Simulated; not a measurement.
# How much light MgO reflects

Periclase (MgO) in the cubic space group Fm3̄m; a = 4.214 Å. The run used PBEsol, for independent particles, on a mesh of 14 × 14 × 14 k-points with the bands interpolated in between, with Gaussian lines of 0.17 eV full width. The curve follows from the dielectric function.

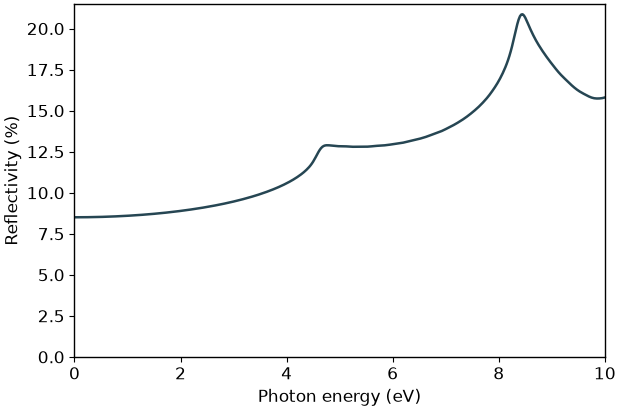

At normal incidence a surface in air reflects 8.9 % of light of 2.0 eV. In the range shown reflectivity peaks at 8.4 eV with 21 %.

Excitons, which would raise the index near the gap, are left out. Local fields are left out too. Since PBEsol tends to underestimate gaps, a measured index is probably lower.

Values given without a source come from calculations.

Run time: 2.9 s on 4 threads of Arm Neoverse V2, shared host (SCF, optical response and bands, PBEsol, MgO, 2 atoms, k-mesh 9×9×9, cutoff 420 eV, dense mesh 14×14×14).
